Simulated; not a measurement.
# One crystal, many levels of theory: SbAsO3 (layers cut from the bulk crystal), part 2 of 2

What gap does each level of theory give for SbAsO3 (layers cut from the bulk crystal), and in what time?

Density functionals, hybrids and G0W0, plane waves, PAW. Known limits of the many-body steps: finite bands, screening cutoff and k mesh; no spin-orbit coupling in G0W0; screening cutoff under 40 eV in some runs; crude mesh.

So far. Step 3 (PBEsol+SOC on the 4×4×1 mesh): Over mesh and listed points the gap is 3.793 eV, from k = (0.500, 0.350, 0.000) to k = (0.500, 0.400, 0.000). The least direct gap found is 3.812 eV, at k = (0.500, 0.350, 0.000). On the 4×4×1 mesh alone the same run gives 3.840 eV, so that mesh misses an edge of PBEsol+SOC: 3.840 − 3.793 = +0.047 eV.

## Step 5: G0W0@PBEsol, 2×4×1 mesh, 581 empty bands, screening to 50 eV, PAW set soft_1 files

G0W0 replaces the xc potential by a self-energy built once from the orbitals of the start. Levels are corrected in the window of bands that the input names, at points of the mesh.

This step: G0W0 on PBEsol, plane waves, PAW; PAW set soft_1.

input.yaml reads:

```yaml
crystal:
  lattice:
    - [5.2690735932, -0.0454339763, 0.0]
    - [0.3485253176, 4.3476423212, 0.0]
    - [0.0, 0.0, 31.6]
  atoms:
    - { symbol: As, position: [0.7388045423, 0.0364389266, 0.4339077343] }
    - { symbol: O, position: [0.823777598, 0.6308658995, 0.4359323412] }
    - { symbol: O, position: [0.0553872955, 0.0962318388, 0.4524020308] }
    - { symbol: Sb, position: [0.1809304909, 0.530873571, 0.4577152474] }
    - { symbol: O, position: [0.5621000733, 0.0798897641, 0.4826491518] }
    - { symbol: O, position: [0.0621000733, 0.5798897641, 0.5173508482] }
    - { symbol: Sb, position: [0.6809304909, 0.030873571, 0.5422847526] }
    - { symbol: O, position: [0.5553872955, 0.5962318388, 0.5475979692] }
    - { symbol: O, position: [0.323777598, 0.1308658995, 0.5640676588] }
    - { symbol: As, position: [0.2388045423, 0.5364389266, 0.5660922657] }
  periodic: [true, true, false]
kpoints:
  mp_grid: { grid: [2, 4, 1] }
hamiltonian:
  xc: pbesol
  pseudopotentials: { kind: paw, paw: { folder: soft_1 }, xc_functional: pbe }
scf:
  occupations: { method: fixed }
  convergence: { dr2_threshold: 1.0e-10 }
gw:
  n_empty_bands: 581
  ecut_chi: 50.0
  qp_bands: [v3, c3]
  qp_kpoints: band_edges
  screening: { model: contour_deformation }
```

Command:

```
$ dft run input.yaml --threads 4 --pin off --max-ram 17510MiB --backend cpu --events-out ev --progress --plain --runs-dir out
```

Numbers of over 12 decimals in the logs are rounded to 6 here.

The program printed:

```text
[...]
Crystal: 10 atoms, lattice volume = 724.395 Å³
Basis set: ecut = 420 eV, 14147 PW (Γ)
Bands: 58, of which v1, the nominal top of the filled ones, is band 48 counted from 1 (47 counted from 0)
Symmetry: 2 space group operations
[...]
k-points: 6 of 8 (time reversal used)
[...]
1    47     -6.2038   -22.9787     3.3002   -18.9485  0.7679    -6.9426    -6.9337  root
[...]
5    48     -6.0406   -21.8475     2.8550   -18.3065  0.7752    -6.7338    -6.7266  root
     5    49     -2.0747   -10.0197    -2.8748   -14.1729  0.8108    -0.7737    -0.7965  root
     5    50     -1.8121   -10.0294    -2.8262   -14.1254  0.8094    -0.5194    -0.5424  root
     5    51     -1.1810   -10.5907    -3.0946   -15.1293  0.8066     0.2951     0.2630  root
[key lines of the parts left out:]
SCF converged after 15 iterations
Free energy (F): -25804.811313 eV
Fermi energy:    -5.996047 eV
```

It took 6.4 min on 4 threads of Arm Neoverse V2, shared host; peak memory 9.9 GiB; 25 min of CPU time.

This step gave:

```
bands summed                                    : 629
plane waves in the screening matrix             : 577
G0W0 gap over the corrected points              : 5.884 eV
k of the valence top                            : -0.5, 0, 0
k of the conduction bottom                      : -0.5, -0.5, 0
starting gap on the mesh                        : 3.921 eV
Z at the valence top                            : 0.7744
Z at the conduction bottom                      : 0.8108
least direct G0W0 gap over the corrected points : 5.930 eV
```

Over all 6 irreducible mesh points the G0W0 gap is 5.884 eV, from k = (-0.500, 0.000, 0.000) to k = (-0.500, -0.500, 0.000). The PBEsol gap of this run on the mesh is 3.921 eV. The two states that bound the G0W0 gap lie that far apart at the start, so the correction of the gap is 5.884 − 3.921 = +1.963 eV.

## Step 6: All levels together

Each gap is the least one over the points named; times are wall times on shared hosts, not benchmarks. A G0W0 time includes the run's own self-consistent start. Runs with listed points see these and the mesh alone, so an edge that moves elsewhere is missed. Rows marked * are further runs, not shown as steps, whose inputs differ from the G0W0 step on the same start in the columns given; solver thresholds can differ too.

| level | mesh | files, cutoff | bands summed, screening | points | gap (eV) | valence top | conduction bottom | least direct gap (eV) | time |
| --- | --- | --- | --- | --- | --- | --- | --- | --- | --- |
| PBEsol | 4×4×1 | soft_1 PAW, 420 eV | - | mesh and path | 3.871 | (0.500, 0.350, 0.000) | (0.500, 0.400, 0.000) | 3.893 | 33 s |
| PBEsol+SOC | 4×4×1 | soft_1 PAW, 420 eV | - | mesh and listed points | 3.793 | (0.500, 0.350, 0.000) | (0.500, 0.400, 0.000) | 3.812 | 2.2 min |
| HSE06 | 2×4×1 | soft_1 PAW, 420 eV | - | mesh and listed points | 5.071 | Γ | (0.500, 0.400, 0.000) | 5.100 | 5.3 min |
| G0W0@PBEsol* | 2×4×1 | soft_1 PAW, 420 eV | 291, 28 eV | all 6 irreducible mesh points | 6.016 | (-0.500, 0.000, 0.000) | (-0.500, -0.500, 0.000) | 6.044 | 100 s |
| G0W0@PBEsol | 2×4×1 | soft_1 PAW, 420 eV | 629, 50 eV | all 6 irreducible mesh points | 5.884 | (-0.500, 0.000, 0.000) | (-0.500, -0.500, 0.000) | 5.930 | 6.4 min |

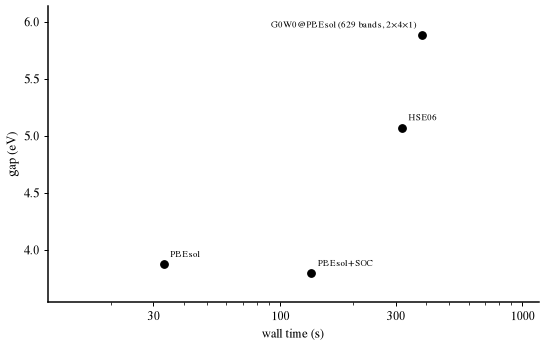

Gap against wall time for the runs shown as steps.

## Step 7: Results

| Property | Result |
| --- | --- |
| PBEsol, over mesh and path | 3.871 eV |
| PBEsol+SOC, over mesh and listed points | 3.793 eV |
| HSE06, over mesh and listed points | 5.071 eV |
| G0W0@PBEsol (629 bands, 2×4×1), over all 6 irreducible mesh points | 5.884 eV |
| known limits | finite bands, screening cutoff and k mesh; no spin-orbit coupling in G0W0; screening cutoff under 40 eV in some runs; crude mesh |

In words: The rows run from 3.793 eV (PBEsol+SOC) to 6.016 eV (G0W0@PBEsol (291 bands, 2×4×1)). They differ in mesh, bands and screening cutoff of G0W0 and the points over which the gap was sought as well as in level, so only pairs that share these are like for like. PBEsol+SOC against PBEsol: 3.793 − 3.871 = −0.078 eV, with the same mesh, set of files (read in its fully relativistic form for the spin-orbit run) and cutoff, and both edges at the same k points. The spin-orbit run sees mesh and listed points alone, so its gap is an upper bound: the coupling can move an edge off these points, the more so as this crystal has no centre of inversion, and the change over the zone, its sign included where it is small, is not known. G0W0@PBEsol (629 bands, 2×4×1) moves the gap of its own start on the mesh by 5.884 − 3.921 = +1.963 eV, between the same two levels. Over mesh and path, PBEsol puts the valence top at k = (0.500, 0.350, 0.000) and conduction bottom at k = (0.500, 0.400, 0.000), where no G0W0 correction was computed. The G0W0 gap over the whole zone is therefore not known from this run; at its settings it can only be equal to or under the 5.884 eV found, and no correction is carried over from another point. For the start itself the gap is 3.871 eV over mesh and path and 3.921 eV on the mesh of the G0W0 run, in runs that differ in mesh (4×4×1 and 2×4×1). What spin-orbit coupling does to the G0W0 levels was not computed, so no sum with the G0W0 gap is formed. For G0W0@PBEsol: from 291 bands and 28 eV to 629 bands and 50 eV the gap moves by 5.884 − 6.016 = −0.132 eV; bands and screening cutoff rise together, so their parts are not told apart. Two runs can't test a law of convergence, so the limit is not known. The G0W0 runs are scalar-relativistic. No pair of G0W0 runs that differ in the mesh alone is shown (2×4×1 is a supercell whose nearest images lie 11 Å apart), so the error from the mesh is not known here. G0W0 is shown with one set of atomic data (soft_1 PAW), so the error from the files is not known here. A screening cutoff under 40 eV is crude: G0W0@PBEsol with 291 bands at 28 eV. The 2×4×1 mesh is crude for this cell: the images of its supercell lie only 11 Å apart.

[Paths, hosts, dates, memory and timing lines, banners, echoed tables and standing remarks are left out of the program output.]

[Logs are printed without paths, hosts, clocks, repeated set-up lines and the standing remarks that a program may print on its own settings, such as how far it seeks lower states.]

[Runs of the session that timed out or met a known fault of the program may be left out.]

[Cells called generated may have been cut or substituted from an entry of the Crystallography Open Database or the Materials Project.]

[Hosts, paths, dates, database ids (printed as entryN), source tags and the programs' standing remarks are cut or masked in the printed files.]
